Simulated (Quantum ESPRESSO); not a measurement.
# Bands by layer and vacuum level of the (111) face of bcc Li (18-atom slab), part 2 of 4

Aim: the bands that angle-resolved photoemission would see on the (111) face of bcc Li (18-atom slab), and the vacuum level.

Quantum ESPRESSO 7.5; DFT, PBEsol, plane waves, ultrasoft GBRV pseudopotentials, scalar-relativistic.

So far. Step 2 (Projected DOS and spectra): At the Fermi level the DOS is 0.50 states/eV a cell, and on the broadened curves Li 2p holds 90 % of the total there.

### 3. Relaxing the atoms

System of this step: Li. The cell holds 18 atoms: 18 Li. Cell: a = 4.963 Å, b = 4.963 Å, c = 30.222 Å, α = 90.0°, β = 90.0°, γ = 60.0°. It derives from Li. How the cell was made: stoichiometric; both faces alike. Regions: L1, 1 atom (1 Li); L2, 1 atom (1 Li); L3, 1 atom (1 Li); mid, 4 atoms (4 Li); rest, 11 atoms (11 Li). Vacuum lies along c.

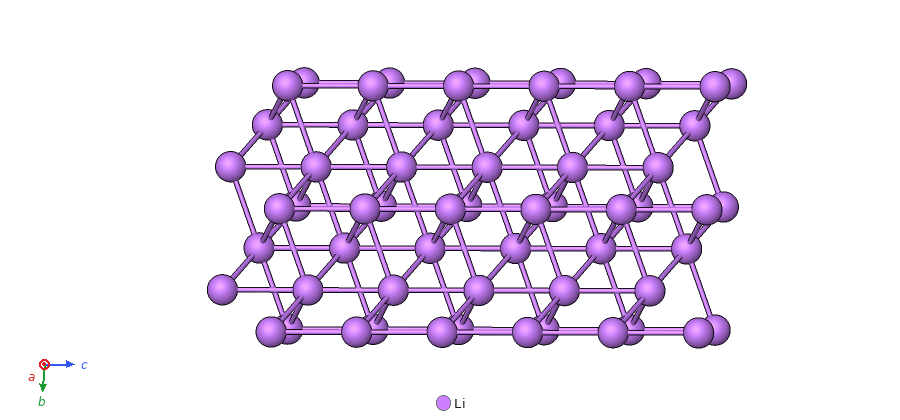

The cell of this step (lithium purple). 1×2×1 cells are drawn. Some periodic images of atoms are drawn too.

Levels and vacuum steps follow bond lengths, so the atoms are relaxed first. 6 atoms are held to stand for the bulk.

relax.in reads:

```
&control
  calculation = 'relax'
  prefix = 'pes'
  outdir = './tmp'
  pseudo_dir = './pp'
  tprnfor = .true.
  nstep = 45
  forc_conv_thr = 0.00117
/
&system
  ibrav = 0
  nat = 18
  ntyp = 1
  ecutwfc = 40.0
  ecutrho = 200.0
  occupations = 'smearing'
  nbnd = 41
  smearing = 'fd'
  degauss = 0.00367
/
&electrons
  conv_thr = 1.1e-07
  mixing_beta = 0.3
  electron_maxstep = 120
  mixing_mode = 'local-TF'
/
&ions
/
ATOMIC_SPECIES
Li 6.9400 li_pbesol_v1.4.uspp.F.UPF
CELL_PARAMETERS angstrom
 4.962899654 0.000000000 0.000000000
 2.481449827 4.297997177 0.000000000
 0.000000000 0.000000000 30.221810047
ATOMIC_POSITIONS crystal
Li 0.000000000 0.000000000 0.784923537
Li 0.333333333 0.333333333 0.751403121
Li 0.666666667 0.666666667 0.717882705
Li 0.000000000 0.000000000 0.684362289
Li 0.333333333 0.333333333 0.650841873
Li 0.666666667 0.666666667 0.617321457
Li 0.000000000 0.000000000 0.583801040 0 0 0
Li 0.333333333 0.333333333 0.550280624 0 0 0
Li 0.666666667 0.666666667 0.516760208 0 0 0
Li 0.000000000 0.000000000 0.483239792 0 0 0
Li 0.333333333 0.333333333 0.449719376 0 0 0
Li 0.666666667 0.666666667 0.416198960 0 0 0
Li 0.000000000 0.000000000 0.382678543
Li 0.333333333 0.333333333 0.349158127
Li 0.666666667 0.666666667 0.315637711
Li 0.000000000 0.000000000 0.282117295
Li 0.333333333 0.333333333 0.248596879
Li 0.666666667 0.666666667 0.215076463
K_POINTS automatic
6 6 1 0 0 0
```

Command:

```console
> OMP_NUM_THREADS=1 mpirun -n 4 pw.x -nk 4 -in relax.in > relax.out
```

What it wrote:

```text
[banner, memory and clock lines left out]
Program PWSCF v.7.5 starts

          URL

     Message from routine setup:
     using ibrav=0 with symmetry is DISCOURAGED, use correct ibrav instead

     G-vector sticks info

     bravais-lattice index     =            0
     lattice parameter (alat)  =       9.3785  a.u.
     unit-cell volume          =    4350.2948 (a.u.)^3
     number of atoms/cell      =           18
     number of atomic types    =            1
     number of electrons       =        54.00
     number of Kohn-Sham states=           41
     kinetic-energy cutoff     =      40.0000  Ry
     charge density cutoff     =     200.0000  Ry
     scf convergence threshold =      1.1E-07
     mixing beta               =       0.3000
     number of iterations used =            8  local-TF  mixing
     energy convergence thresh.=      1.0E-04
     force convergence thresh. =      1.2E-03
     Exchange-correlation= SLA  PW   PSX  PSC
                           (   1   4  10   8   0   0   0)
     nstep                     =           45

     celldm(1)=   9.378521  celldm(2)=   0.000000  celldm(3)=   0.000000
     celldm(4)=   0.000000  celldm(5)=   0.000000  celldm(6)=   0.000000

     crystal axes: (cart. coord. in units of alat)
               a(1) = (   1.000000   0.000000   0.000000 )
               a(2) = (   0.500000   0.866025   0.000000 )
               a(3) = (   0.000000   0.000000   6.089547 )

     reciprocal axes: (cart. coord. in units 2 pi/alat)
               b(1) = (  1.000000 -0.577350  0.000000 )
               b(2) = (  0.000000  1.154701  0.000000 )
               b(3) = (  0.000000  0.000000  0.164216 )

     PseudoPot. # 1 for Li read from file:
     ./pp/li_pbesol_v1.4.uspp.F.UPF
     Pseudo is Ultrasoft, Zval =  3.0
     Generated by new atomic code, or converted to UPF format
     Using radial grid of  751 points,  5 beta functions with:
                l(1) =   0
                l(2) =   0
                l(3) =   0
                l(4) =   1
                l(5) =   1
     Q(r) pseudized with 10 coefficients,  rinner =    1.150   1.150   1.150

     atomic species   valence    mass     pseudopotential
     Li                3.00     6.94000     Li( 1.00)

     12 Sym. Ops., with inversion, found ( 6 have fractional translation)

   Cartesian axes

     site n.     atom                  positions (alat units)
         1        Li     tau(   1) = (   0.0000000   0.0000000   4.7798287  )
         2        Li     tau(   2) = (   0.5000000   0.2886751   4.5757045  )
         3        Li     tau(   3) = (   1.0000000   0.5773503   4.3715804  )
         4        Li     tau(   4) = (   0.0000000   0.0000000   4.1674562  )
         5        Li     tau(   5) = (   0.5000000   0.2886751   3.9633321  )
         6        Li     tau(   6) = (   1.0000000   0.5773503   3.7592079  )
         7        Li     tau(   7) = (   0.0000000   0.0000000   3.5550838  )
         8        Li     tau(   8) = (   0.5000000   0.2886751   3.3509597  )
         9        Li     tau(   9) = (   1.0000000   0.5773503   3.1468355  )
        10        Li     tau(  10) = (   0.0000000   0.0000000   2.9427114  )
        11        Li     tau(  11) = (   0.5000000   0.2886751   2.7385872  )
        12        Li     tau(  12) = (   1.0000000   0.5773503   2.5344631  )
        13        Li     tau(  13) = (   0.0000000   0.0000000   2.3303389  )
        14        Li     tau(  14) = (   0.5000000   0.2886751   2.1262148  )
        15        Li     tau(  15) = (   1.0000000   0.5773503   1.9220906  )
        16        Li     tau(  16) = (   0.0000000   0.0000000   1.7179665  )
        17        Li     tau(  17) = (   0.5000000   0.2886751   1.5138423  )
        18        Li     tau(  18) = (   1.0000000   0.5773503   1.3097182  )

     number of k points=     7  Fermi-Dirac smearing, width (Ry)=  0.0037
                       cart. coord. in units 2pi/alat
        k(    1) = (   0.0000000   0.0000000   0.0000000), wk =   0.0555556
        k(    2) = (   0.0000000   0.1924501   0.0000000), wk =   0.3333333
        k(    3) = (   0.0000000   0.3849002   0.0000000), wk =   0.3333333
        k(    4) = (   0.0000000  -0.5773503   0.0000000), wk =   0.1666667
        k(    5) = (   0.1666667   0.2886751   0.0000000), wk =   0.3333333
        k(    6) = (   0.1666667  -0.6735753   0.0000000), wk =   0.6666667
        k(    7) = (   0.3333333  -0.5773503   0.0000000), wk =   0.1111111

     Dense  grid:   207653 G-vectors     FFT dimensions: (  45,  45, 270)

     Smooth grid:   148495 G-vectors     FFT dimensions: (  45,  45, 240)

     Initial potential from superposition of free atoms

     starting charge      45.8855, renormalised to      54.0000

     negative rho (up, down):  1.544E-04 0.000E+00
     Starting wfcs are   90 randomized atomic wfcs

     per-process dynamical memory:   172.8 Mb

     Self-consistent Calculation

     iteration #  1     ecut=    40.00 Ry     beta= 0.30
     Davidson diagonalization with overlap
     ethr =  1.00E-02,  avg # of iterations =  2.0

     negative rho (up, down):  8.068E-05 0.000E+00

     total energy              =    -259.73893566 Ry
     estimated scf accuracy    <       3.51759601 Ry

     iteration #  2     ecut=    40.00 Ry     beta= 0.30
     Davidson diagonalization with overlap
     ethr =  6.51E-03,  avg # of iterations =  1.0

     negative rho (up, down):  3.180E-04 0.000E+00

     total energy              =    -258.76202177 Ry
     estimated scf accuracy    <       1.86427288 Ry

     iteration #  3     ecut=    40.00 Ry     beta= 0.30
     Davidson diagonalization with overlap
     ethr =  3.45E-03,  avg # of iterations =  1.0

     negative rho (up, down):  1.467E-02 0.000E+00

     total energy              =    -258.47716414 Ry
     estimated scf accuracy    <       0.59078582 Ry

     iteration #  4     ecut=    40.00 Ry     beta= 0.30
     Davidson diagonalization with overlap
     ethr =  1.09E-03,  avg # of iterations =  1.9

     negative rho (up, down):  1.652E-02 0.000E+00

     total energy              =    -258.53290256 Ry
     estimated scf accuracy    <       0.01951830 Ry

     iteration #  5     ecut=    40.00 Ry     beta= 0.30
     Davidson diagonalization with overlap
     ethr =  3.61E-05,  avg # of iterations =  9.3

     negative rho (up, down):  1.651E-02 0.000E+00

     total energy              =    -258.54652106 Ry
     estimated scf accuracy    <       0.00621706 Ry

     iteration #  6     ecut=    40.00 Ry     beta= 0.30
     Davidson diagonalization with overlap
     ethr =  1.15E-05,  avg # of iterations =  4.4

[...]
2.8873

     the Fermi energy is    -0.6156 ev

!    total energy              =    -258.55087852 Ry
[...]
smearing contrib. (-TS)   =      -0.00451107 Ry
     internal energy E=F+TS    =    -258.54636745 Ry

     The total energy is F=E-TS. E is the sum of the following terms:
     one-electron contribution =    -908.49560949 Ry
     hartree contribution      =     429.03944492 Ry
     xc contribution           =     -58.67412225 Ry
     ewald contribution        =     279.58391938 Ry

     convergence has been achieved in  12 iterations

     Forces acting on atoms (cartesian axes, Ry/au):

[...]
Total force =     0.006016     Total SCF correction =     0.000028
     Energy error            =      3.0E-04 Ry
     Gradient error          =      2.9E-03 Ry/Bohr

     number of scf cycles    =  10
     number of bfgs steps    =   9

     energy             old  =    -258.5505812353 Ry
     energy             new  =    -258.5508785176 Ry

     CASE: energy            _new < energy            _old

     new trust radius        =       0.0058453072 bohr
     new conv_thr            =       0.0000000027 Ry

ATOMIC_POSITIONS (crystal)
[...]
Li               0.3333333330        0.3333333330        0.6498713751
Li               0.6666666670        0.6666666670        0.6170607726
Li               0.0000000000        0.0000000000        0.5838010400    0   0   0
Li               0.3333333330        0.3333333330        0.5502806240    0   0   0
Li               0.6666666670        0.6666666670        0.5167602080    0   0   0
Li               0.0000000000        0.0000000000        0.4832397920    0   0   0
Li               0.3333333330        0.3333333330        0.4497193760    0   0   0
Li               0.6666666670        0.6666666670        0.4161989600    0   0   0
Li               0.0000000000        0.0000000000        0.3829392274
Li               0.3333333330        0.3333333330        0.3501286249
Li               0.6666666670        0.6666666670        0.3135538913
Li               0.0000000000       -0.0000000000        0.2788460942
Li               0.3333333330        0.3333333330        0.2553684144
Li               0.6666666670        0.6666666670        0.2174820883

     XML data file
     NEW-OLD atomic charge density approx. for the potential

[...]
per-process dynamical memory:   194.1 Mb

     Self-consistent Calculation

     iteration #  1     ecut=    40.00 Ry     beta= 0.30
     Davidson diagonalization with overlap
     ethr =  1.00E-06,  avg # of iterations =  3.0

     negative rho (up, down):  6.071E-07 0.000E+00

     total energy              =    -258.55091937 Ry
     estimated scf accuracy    <       0.00034080 Ry

     iteration #  2     ecut=    40.00 Ry     beta= 0.30
     Davidson diagonalization with overlap
     ethr =  6.31E-07,  avg # of iterations =  1.0

     negative rho (up, down):  1.649E-07 0.000E+00

     total energy              =    -258.55091098 Ry
     estimated scf accuracy    <       0.00016040 Ry

     iteration #  3     ecut=    40.00 Ry     beta= 0.30
     Davidson diagonalization with overlap
     ethr =  2.97E-07,  avg # of iterations =  1.0

     negative rho (up, down):  1.545E-07 0.000E+00

     total energy              =    -258.55091540 Ry
     estimated scf accuracy    <       0.00000197 Ry

     iteration #  4     ecut=    40.00 Ry     beta= 0.30
     Davidson diagonalization with overlap
     ethr =  3.65E-09,  avg # of iterations =  1.9

     negative rho (up, down):  1.642E-07 0.000E+00

     total energy              =    -258.55091537 Ry
     estimated scf accuracy    <       0.00000066 Ry

     iteration #  5     ecut=    40.00 Ry     beta= 0.30
     Davidson diagonalization with overlap
     ethr =  1.22E-09,  avg # of iterations =  2.0

     negative rho (up, down):  3.210E-07 0.000E+00

     total energy              =    -258.55091541 Ry
     estimated scf accuracy    <       0.00000025 Ry

     iteration #  6     ecut=    40.00 Ry     beta= 0.30
     Davidson diagonalization with overlap
     ethr =  4.64E-10,  avg # of iterations =  2.3

     negative rho (up, down):  4.531E-07 0.000E+00

     total energy              =    -258.55091545 Ry
     estimated scf accuracy    <       0.00000004 Ry

     iteration #  7     ecut=    40.00 Ry     beta= 0.30
     Davidson diagonalization with overlap
     ethr =  6.76E-11,  avg # of iterations =  4.1

     negative rho (up, down):  1.045E-06 0.000E+00

     total energy              =    -258.55091548 Ry
     estimated scf accuracy    <       0.00000002 Ry

     iteration #  8     ecut=    40.00 Ry     beta= 0.30
     Davidson diagonalization with overlap
     ethr =  4.23E-11,  avg # of iterations =  2.9

     negative rho (up, down):  1.180E-06 0.000E+00

     End of self-consistent calculation

          k = 0.0000 0.0000 0.0000 ( 18631 PWs)   bands (ev):

[...]
2.3925

          k = 0.0000 0.1925 0.0000 ( 18671 PWs)   bands (ev):

[...]
2.7301

          k = 0.0000 0.3849 0.0000 ( 18578 PWs)   bands (ev):

[...]
2.5207

          k = 0.0000-0.5774 0.0000 ( 18530 PWs)   bands (ev):

[...]
2.4585

          k = 0.1667 0.2887 0.0000 ( 18623 PWs)   bands (ev):

[...]
2.8322

          k = 0.1667-0.6736 0.0000 ( 18557 PWs)   bands (ev):

[...]
-46.5886 -46.5886  -2.8329  -2.6261  -2.2940  -1.8216  -1.7785  -1.6068
    -1.2706  -1.1510  -0.9028  -0.7603  -0.6817  -0.5017  -0.3234  -0.1942
     0.1177   0.2107   0.5804   0.9313   1.1463   1.8295   1.8925   2.8007
     2.9375

          k = 0.3333-0.5774 0.0000 ( 18552 PWs)   bands (ev):

   -47.7113 -47.7113 -46.9045 -46.9045 -46.7030 -46.7030 -46.6973 -46.6973
   -46.6873 -46.6873 -46.6838 -46.6838 -46.6597 -46.6563 -46.6470 -46.6470
   -46.5886 -46.5886  -1.9949  -1.9948  -1.9948  -1.7888  -1.7888  -1.7836
    -1.4520  -1.4520  -1.4407  -0.9391  -0.9391  -0.9158  -0.3185  -0.3185
    -0.2714   0.1991   0.1991   0.5678   0.7089   1.7757   1.7757   2.8871
     2.8871

     the Fermi energy is    -0.6158 ev

!    total energy              =    -258.55091546 Ry
     estimated scf accuracy    <          2.1E-09 Ry
     smearing contrib. (-TS)   =      -0.00450545 Ry
     internal energy E=F+TS    =    -258.54641001 Ry

     The total energy is F=E-TS. E is the sum of the following terms:
     one-electron contribution =    -908.79647659 Ry
     hartree contribution      =     429.19075380 Ry
     xc contribution           =     -58.67456794 Ry
     ewald contribution        =     279.73388072 Ry

     convergence has been achieved in   8 iterations

     Forces acting on atoms (cartesian axes, Ry/au):

[...]
atom   11 type  1   force =     0.00000000   -0.00000000   -0.00027506
     atom   12 type  1   force =     0.00000000    0.00000000   -0.00064367
     atom   13 type  1   force =    -0.00000000   -0.00000000   -0.00191014
     atom   14 type  1   force =    -0.00000000    0.00000000    0.00282211
     atom   15 type  1   force =     0.00000000    0.00000000    0.00226265
     atom   16 type  1   force =    -0.00000000    0.00000000    0.00088654
     atom   17 type  1   force =     0.00000000    0.00000000    0.00054294
     atom   18 type  1   force =    -0.00000000    0.00000000    0.00017699

     Total force =     0.005974     Total SCF correction =     0.000034
     Energy error            =      3.7E-05 Ry
     Gradient error          =      2.8E-03 Ry/Bohr

     number of scf cycles    =  11
     number of bfgs steps    =  10

     energy             old  =    -258.5508785176 Ry
     energy             new  =    -258.5509154576 Ry

     CASE: energy            _new < energy            _old

     WARNING: bfgs curvature condition failed, Theta= 0.831
     new trust radius        =       0.0064298379 bohr
     new conv_thr            =       0.0000000011 Ry

A
```

It took 14 min on 4 MPI ranks of Intel Xeon Platinum 8488C (Sapphire Rapids), shared host; 58 min of CPU time.

Relaxation path:

```
step  energy less that of the first step (eV)  largest force (eV/Å)
   1                                   0.0000                0.2020
   2                                  -0.0026                0.1984
   3                                  -0.0053                0.1939
   4                                  -0.0093                0.1879
   5                                  -0.0149                0.1788
   6                                  -0.0228                0.1654
   7                                  -0.0332                0.1445
   8                                  -0.0458                0.1128
   9                                  -0.0577                0.0639
  10                                  -0.0618                0.0736
  11                                  -0.0623                0.0726
  12                                  -0.0630                0.0707
  13                                  -0.0643                0.0663
  14                                  -0.0663                0.0593
  15                                  -0.0689                0.0498
  16                                  -0.0722                0.0442
  17                                  -0.0754                0.0546
  18                                  -0.0766                0.0651
```

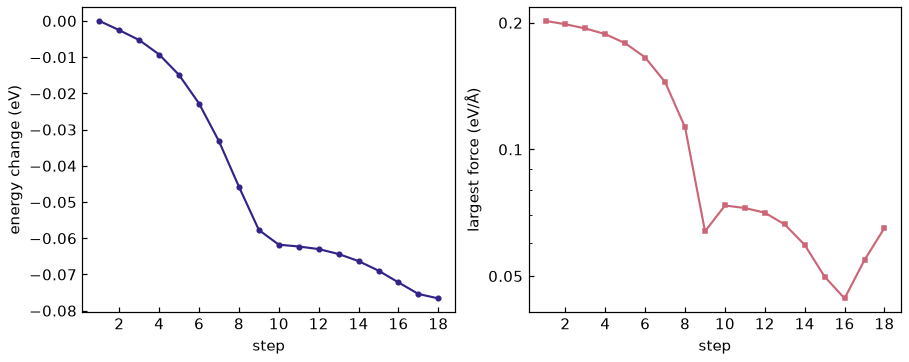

Energy and largest force along the relaxation.

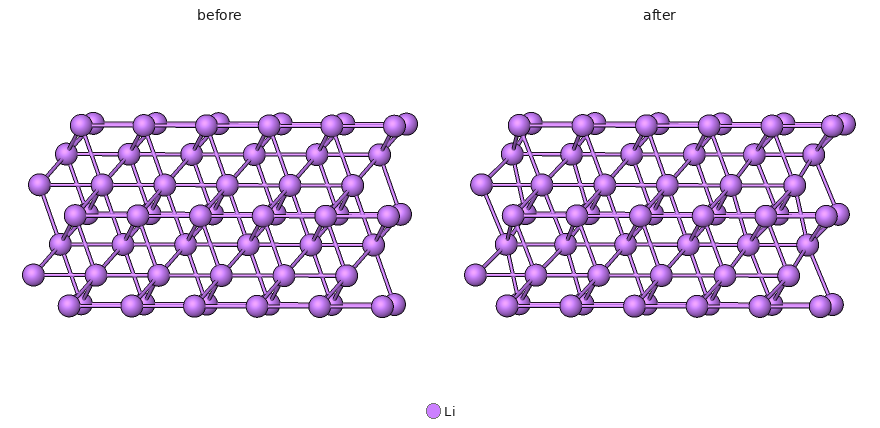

The structure before and after the relaxation, drawn at the same scale.

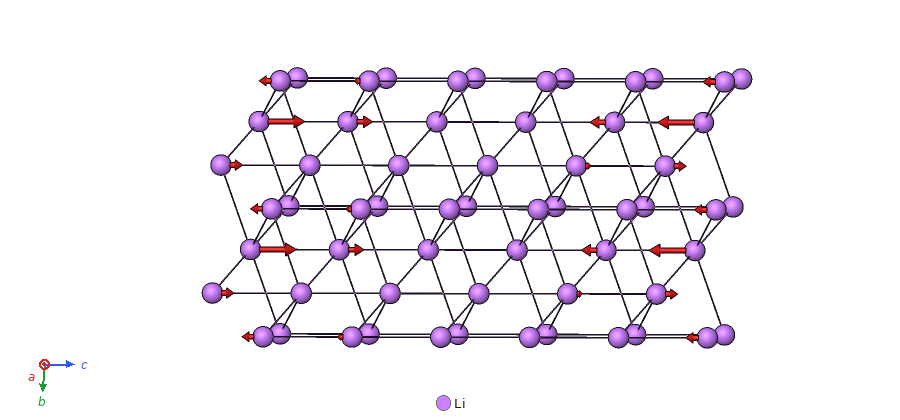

Displacements in the relaxation, exaggerated; the longest in the cell stands for 0.29 Å. 1×2×1 cells are drawn. Some periodic images of atoms are drawn too.

The atoms that moved most (Å):

```
atom     dx     dy      dz  length
Li17  0.000  0.000   0.287   0.287
 Li2  0.000  0.000  -0.287   0.287
Li14  0.000  0.000   0.127   0.127
 Li5  0.000  0.000  -0.127   0.127
Li18  0.000  0.000   0.102   0.102
 Li1  0.000  0.000  -0.102   0.102
 Li3  0.000  0.000   0.098   0.098
Li16  0.000  0.000  -0.098   0.098
```

Numbers from this step:

```
free energy  : -3517.7787 eV
Fermi energy : -0.6202 eV
```

The relaxation ends 4.3 meV an atom lower, with a reported largest force of 0.065 eV/Å.

(Continued in part 3 of 4.)

[Logs are printed without paths, hosts, clocks, repeated set-up lines and the standing remarks that a program may print on its own settings, such as how far it seeks lower states.]

[Hosts, paths, dates, database ids (printed as entryN), source tags and the programs' standing remarks are cut or masked in the printed files.]

[Maps of the electrostatic potential energy from the unnamed code leave out the sawtooth potential of an applied field or a dipole correction, so their vacuum need not be flat; work functions include it.]
